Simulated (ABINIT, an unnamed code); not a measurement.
**A GW run on LiBr (Fm-3m) in ABINIT, with inputs changed**

A base run on LiBr (Fm-3m), then changed inputs.

Calculated with ABINIT 10.8.3; PBE and many-body steps on it, plane waves.

### Step 1. The starting structure

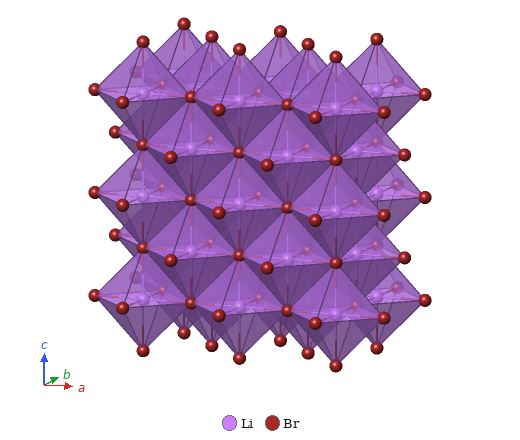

The starting structure, seen slightly off an axis (lithium purple, bromine red). 2×1×2 cells are drawn. This picture shows the conventional cell, with its axes. Some periodic images of atoms are drawn too.

Coordinates:

```cif
data_structure
_symmetry_space_group_name_H-M 'P 1'
_symmetry_Int_Tables_number 1
_cell_length_a 3.8900
_cell_length_b 3.8900
_cell_length_c 3.8900
_cell_angle_alpha 60.000
_cell_angle_beta 60.000
_cell_angle_gamma 60.000
_cell_volume 41.62
loop_
_atom_site_label
_atom_site_type_symbol
_atom_site_fract_x
_atom_site_fract_y
_atom_site_fract_z
_atom_site_occupancy
Li1 Li 0.00000 0.00000 0.00000 1
Br2 Br 0.50000 0.50000 0.50000 1
```

The cell and positions come from the Crystallography Open Database and are kept as given unless a step says otherwise.

### Step 2. Screening, 6×6×6 mesh, 313 bands, screening to 283 eV

This step: ABINIT 10.8.3; RPA screening on PBE, plane waves, norm-conserving pseudopotentials.

The RPA dielectric matrix is built and inverted for each q.

File run.abi:

```
acell 3*1.0 Angstrom
rprim 
  0.000000000000 2.750650000000 2.750650000000
  2.750650000000 0.000000000000 2.750650000000
  2.750650000000 2.750650000000 0.000000000000
ntypat 2
znucl 3 35
natom 2
typat 1 2
xred 
  0.000000000000 0.000000000000 0.000000000000
  0.500000000000 0.500000000000 0.500000000000
pp_dirpath "pseudos"
pseudos "Li.upf, Br.upf"
ecut 33
ngkpt 6 6 6
nshiftk 1
shiftk 0 0 0
kptopt 1
chksymbreak 0
istwfk *1
occopt 1
irdwfk 1
optdriver 3
nband 313
ecuteps 10.4
inclvkb 2
awtr 1
symchi 1
indata_prefix "in"
outdata_prefix "out"
tmpdata_prefix "tmp"
```

The run is started by

```bash
OMP_NUM_THREADS=1 mpirun -n 8 abinit run.abi > log
```

Output:

```text
.Version 10.8.3 of ABINIT. v10.8.2 released Aug 2026.

 Symmetries : space group Fm -3 m (#225); Bravais cF (face-center cubic)
[... echo of the input left out ...]
== DATASET  1 ==================================================================
-   mpi_nproc: 8, omp_nthreads: 1 (-1 if OMP is not activated)

--- !DatasetInfo
iteration_state: {dtset: 1, }
dimensions: {natom: 2, nkpt: 16, mband: 313, nsppol: 1, nspinor: 1, nspden: 1, mpw: 2637, }
cutoff_energies: {ecut:  33.0, pawecutdg:  -1.0, }
electrons: {nelect:   1.00000000E+01, charge:   0.00000000E+00, occopt:   1.00000000E+00, tsmear:   1.00000000E-02, }

 SCREENING: Calculation of the susceptibility and dielectric matrices

 Based on a program developped by R.W. Godby, V. Olevano, G. Onida, and L. Reining.
 Incorporated in ABINIT by V. Olevano, G.-M. Rignanese, and M. Torrent.
.Using double precision arithmetic ; gwpc =  8

[... cell and pseudopotentials left out ...]
--------------------------------------------------------------------------------

 ==== K-mesh for the wavefunctions ====
 Number of points in the irreducible wedge :    16
[... list of points left out ...]
 Together with 48 symmetry operations and time-reversal symmetry
 yields   216 points in the full Brillouin Zone.

 ==== Q-mesh for the screening function ====
 Number of points in the irreducible wedge :    16
[... list of points left out ...]
 Together with 48 symmetry operations and time-reversal symmetry
 yields   216 points in the full Brillouin Zone.

 setmesh: FFT mesh size selected  =    30x   30x   30
          total number of points  =        27000

 vcoul_init : cutoff-mode = AUXILIARY_FUNCTION
 q-points for optical limit:   1
     1)      0.000010    0.000020    0.000030

- screening: taking advantage of time-reversal symmetry
- Maximum band index for partially occupied states nbvw = 5
- Remaining bands to be divided among processors   nbcw = 308
- Number of bands treated by each node ~38

 Number of electrons calculated from density =   10.0000; Expected =   10.0000
 average of density, n =  0.035601
 r_s =    1.8857
 omega_plasma =   18.2008 [eV]

 calculating chi0 at frequencies [eV] :
  1    0.000000E+00    0.000000E+00
  2    0.000000E+00    1.820075E+01

--------------------------------------------------------------------------------
  q-point number  1        q = ( 0.000000, 0.000000, 0.000000) [r.l.u.]
--------------------------------------------------------------------------------
[... chi0 elements left out ...]
 For q-point:  0.000010 0.000020 0.000030
  dielectric constant =   3.1699
  dielectric constant without local fields =   3.7701

  Average fulfillment of the sum rule on Im[epsilon] for q-point    1 :     98.46  [%]
[... wings left out ...]
  q-point number  2        q = ( 0.166667, 0.000000, 0.000000) [r.l.u.]
--------------------------------------------------------------------------------
[... chi0 elements left out ...]
  Average fulfillment of the sum rule on Im[epsilon] for q-point    2 :    102.66  [%]

 [... 14 further q-points ...]
```

Run time: 14 min. Hardware: 8 MPI ranks of Arm Neoverse N1, shared host; peak memory 3.9 GiB; 1.9 h of CPU time.

This step gave:

| Quantity | Value |
| --- | --- |
| ε∞ with local fields, on this mesh, along the program's q direction | 3.170 |
| the same without local fields | 3.770 |
| plasma frequency | 18.20 eV |
| plane waves in the screening matrix | 459 |

Local fields lower ε∞ by 16 %.

### Step 3. Base

The self-energy is evaluated for the states that the input lists, and the levels follow from it, in one-shot runs by the linearised quasiparticle equation.

This step: G0W0 on PBE, plane waves, norm-conserving pseudopotentials.

run.abi, as its differences from that of step 2:

```diff
@@ -23,8 +23,15 @@
 irdwfk 1
-optdriver 3
+optdriver 4
 nband 313
+gwcalctyp 0
+ecutsigx 33
+symsigma 1
+nkptgw 1
+kptgw 
+  0.0000000000 0.0000000000 0.0000000000
+bdgw 
+  3 9
 ecuteps 10.4
-inclvkb 2
-awtr 1
-symchi 1
+irdscr 1
+ppmodel 1
 indata_prefix "in"
```

Output:

```text
.Version 10.8.3 of ABINIT. v10.8.2 released Aug 2026.

 Symmetries : space group Fm -3 m (#225); Bravais cF (face-center cubic)
[... echo of the input left out ...]
== DATASET  1 ==================================================================
-   mpi_nproc: 8, omp_nthreads: 1 (-1 if OMP is not activated)

--- !DatasetInfo
iteration_state: {dtset: 1, }
dimensions: {natom: 2, nkpt: 16, mband: 313, nsppol: 1, nspinor: 1, nspden: 1, mpw: 2637, }
cutoff_energies: {ecut:  33.0, pawecutdg:  -1.0, }
electrons: {nelect:   1.00000000E+01, charge:   0.00000000E+00, occopt:   1.00000000E+00, tsmear:   1.00000000E-02, }

 SIGMA: Calculation of the GW corrections

 Based on a program developped by R.W. Godby, V. Olevano, G. Onida, and L. Reining.
 Incorporated in ABINIT by V. Olevano, G.-M. Rignanese, and M. Torrent.
.Using double precision arithmetic ; gwpc =  8

[... cell and pseudopotentials left out ...]
--------------------------------------------------------------------------------

 ==== K-mesh for the wavefunctions ====
 Number of points in the irreducible wedge :    16
[... list of points left out ...]
 Together with 48 symmetry operations and time-reversal symmetry
 yields   216 points in the full Brillouin Zone.

 ==== Q-mesh for screening function ====
 Number of points in the irreducible wedge :    16
[... list of points left out ...]
 Together with 48 symmetry operations and time-reversal symmetry
 yields   216 points in the full Brillouin Zone.

 vcoul_init : cutoff-mode = AUXILIARY_FUNCTION
 q-points for optical limit:   1
     1)      0.000010    0.000020    0.000030
 setmesh: FFT mesh size selected  =    40x   40x   40
          total number of points  =        64000

 Number of electrons calculated from density =   10.0000; Expected =   10.0000
 average of density, n =  0.035601
 r_s =    1.8857
 omega_plasma =   18.2008 [eV]

 === KS Band Gaps ===
  >>>> For spin  1
   Minimum direct gap =   4.9381 [eV], located at k-point      :   0.0000  0.0000  0.0000
   Fundamental gap    =   4.9381 [eV], Top of valence bands at :   0.0000  0.0000  0.0000
                                       Bottom of conduction at :   0.0000  0.0000  0.0000
 SIGMA fundamental parameters:
 PLASMON POLE MODEL  1
 number of plane-waves for SigmaX                 2637
 number of plane-waves for SigmaC and W            459
 number of plane-waves for wavefunctions          2637
 number of bands                                   313
 number of independent spin polarizations            1
 number of spinorial components                      1
 number of k-points in IBZ                          16
 number of q-points in IBZ                          16
 number of symmetry operations                      48
 number of k-points in BZ                          216
 number of q-points in BZ                          216
 number of frequencies for dSigma/dE                 9
 frequency step for dSigma/dE [eV]                0.25
 number of omega for Sigma on real axis              0
 max omega for Sigma on real axis  [eV]           0.00
 zcut for avoiding poles [eV]                     0.10

 EPSILON^-1 parameters (SCR file):
 dimension of the eps^-1 matrix on file            459
 dimension of the eps^-1 matrix used               459
 number of plane-waves for wavefunctions          2637
 number of bands                                   313
 number of q-points in IBZ                          16
 number of frequencies                               2
 number of real frequencies                          1
 number of imag frequencies                          1

 matrix elements of self-energy operator (all in [eV])

 Perturbative Calculation

--- !SelfEnergy_ee
iteration_state: {dtset: 1, }
kpoint     : [   0.000,    0.000,    0.000, ]
spin       : 1
KS_gap     :    4.938
QP_gap     :    7.153
Delta_QP_KS:    2.215
data: !SigmaeeData |
     Band     E0 <VxcDFT>   SigX SigC(E0)      Z dSigC/dE  Sig(E)    E-E0       E
        3   0.621 -13.197 -16.770   1.525   0.804  -0.243 -14.844  -1.648  -1.026
        4   0.621 -13.197 -16.770   1.525   0.804  -0.243 -14.844  -1.648  -1.026
        5   0.621 -13.197 -16.770   1.525   0.804  -0.243 -14.844  -1.648  -1.026
        6   5.559  -8.505  -4.368  -3.462   0.840  -0.190  -7.937   0.567   6.127
        7  11.140  -8.415  -3.746  -3.779   0.833  -0.201  -7.674   0.741  11.881
        8  11.140  -8.415  -3.746  -3.779   0.833  -0.201  -7.674   0.741  11.881
        9  11.140  -8.415  -3.746  -3.779   0.833  -0.201  -7.674   0.741  11.881

== END DATASET(S) ==============================================================
================================================================================

 -outvars: echo values of variables after computation  --------
           etotal      0.0000000000E+00
            nband         313
             nkpt          16
          spgroup         225
 [... the other variables as echoed above ...]

 Calculation completed.
```

Elapsed: 80 s, on 8 MPI ranks; peak memory 4.7 GiB.

Numbers from this step:

```yaml
g0w0_gap_on_the_points_computed: 7.153 eV
starting_gap_on_the_mesh: 4.938 eV
k_of_the_valence_top: 0, 0, 0
k_of_the_conduction_bottom: 0, 0, 0
z_at_the_valence_top: 0.804
z_at_the_conduction_bottom: 0.84
least_direct_g0w0_gap_on_the_computed_points: 7.153 eV
```

The gap on the mesh goes from 4.94 eV to 7.15 eV, a correction of +2.21 eV.

### Step 4. A keyword of another program

run.abi, as its differences from that of step 3:

```diff
@@ -36,2 +36,3 @@
 ppmodel 1
+ENCUTGW 100
 indata_prefix "in"
```

Output:

```text
.Version 10.8.3 of ABINIT. v10.8.2 released Aug 2026.

 Symmetries : space group Fm -3 m (#225); Bravais cF (face-center cubic)
================================================================================
 Values of the parameters that define the memory need of the present run
     intxc =       0    ionmov =       0      iscf =       7    lmnmax =       6
     lnmax =       6     mgfft =      40  mpssoang =       3    mqgrid =    3001
     natom =       2  nloc_mem =       1    nspden =       1   nspinor =       1
    nsppol =       1      nsym =      48    n1xccc =    2501    ntypat =       2
    occopt =       1   xclevel =       2
-    mband =         313        mffmem =           1         mkmem =           2
       mpw =        2637          nfft =       64000          nkpt =          16
================================================================================
  Rough estimation (10% accuracy) of disk space for files :
================================================================================

--------------------------------------------------------------------------------
------------- Echo of variables that govern the present computation ------------
--------------------------------------------------------------------------------
 -outvars: echo values of preprocessed input variables --------
            acell      1.8897261259E+00  1.8897261259E+00  1.8897261259E+00 Bohr

             bdgw           3       9
      chksymbreak           0
             ecut      3.30000000E+01 Hartree
          ecuteps      1.04000000E+01 Hartree
         ecutsigx      3.30000000E+01 Hartree
          ecutwfn      3.30000000E+01 Hartree
-          fftalg         312
           irdscr           1
           irdwfk           1

              ixc     -101130
[...]
npweps         459
          npwsigx        2637
           npwwfn        2637
             nsym          48
           ntypat           2
              occ      2.000000  2.000000  2.000000  2.000000  2.000000  0.000000
                       0.000000  0.000000  0.000000  0.000000  0.000000  0.000000
                       0.000000  0.000000  0.000000  0.000000  0.000000  0.000000
                       0.000000  0.000000  0.000000  0.000000  0.000000  0.000000
[...]
0.000000  0.000000  0.000000  0.000000  0.000000  0.000000
   [... 42 further rows ...]
                       0.000000  0.000000  0.000000  0.000000  0.000000  0.000000
                       0.000000
        optdriver           4
            rprim      0.0000000000E+00  2.7506500000E+00  2.7506500000E+00
[...]
2.7506500000E+00  2.7506500000E+00  0.0000000000E+00
          spgroup         225

             xred      0.0000000000E+00  0.0000000000E+00  0.0000000000E+00
                       5.0000000000E-01  5.0000000000E-01  5.0000000000E-01
            znucl        3.00000   35.00000

================================================================================

 chkinp: Checking input parameters for consistency.

--- !ERROR
message: |
    Found token: `ENCUTGW` in the input file.
    This name is not one of the registered input variable names (see
    Action: check your input file. Perhaps you mistyped the input variable,
    or specified "img", although this was not permitted for this input variable.

--- !ERROR
message: |
    Found token: `ENCUTGW` in the input file.
    This name is not one of the registered input variable names (see
    Action: check your input file. Perhaps you mistyped the input variable,
    or specified "img", although this was not permitted for this input variable.

--- from the log ---
Found token: `ENCUTGW` in the input file.
    This name is not one of the registered input variable names (see
    Action: check your input file. Perhaps you mistyped the input variable,
    or specified "img", although this was not permitted for this input variable.
```

Elapsed: 0.82 s, on 8 MPI ranks; peak memory 0.05 GiB.

The run stopped with an error after 0.82 s.

The program's words: Found token: `ENCUTGW` in the input file. This name is not one of the registered input variable names (see Action: check your input file. Perhaps you mistyped the input variable, or specified "img", although this was not permitted for this input variable.

The fault put into this input: a keyword of another program.

### Step 5. The runs together

Times are wall times on 8 MPI ranks of Arm Neoverse N1, shared host, good to a factor of about two. A run's time includes the screening step that it read.

```
 run   mesh  bands  screening cutoff (eV)  DFT gap (eV)  gap on the mesh (eV)  direct (eV)  ε∞ used    time
base  6×6×6    313                    283         4.938                 7.153        7.153     3.17  15 min
```

### Step 6. Outcome

```
base         : 7.153 eV
known limits : not at the basis limit; no spin-orbit coupling
```

In words: Bands and cutoff are finite, so the gap is not at the basis limit. The miss can reach some tenths of an eV and take either sign; the mesh is an error of its own. In the G0W0 run levels were corrected at 1 k point alone, so a gap called «on the mesh» is the least over those, and an edge elsewhere would be missed. The many-body steps are scalar-relativistic: spin-orbit coupling is not in them.

[Paths, hosts, dates, memory and timing lines, banners, echoed tables and standing remarks are left out of the program output.]

[Logs are printed without paths, hosts, clocks, repeated set-up lines and the standing remarks that a program may print on its own settings, such as how far it seeks lower states.]

[Runs of the session that timed out or met a known fault of the program may be left out.]

[Hosts, paths, dates, database ids (printed as entryN), source tags and the programs' standing remarks are cut or masked in the printed files.]

[G0W0 gaps are taken among the corrected bands and points alone; a level outside them can change the order at an edge.]

[Where the unnamed code stands beside ABINIT at settings called matched, ABINIT's density can come from a denser mesh and the files from another edition; pairs whose starting gaps differed by over 0.03 eV were left out, so agreement reads better than it is.]
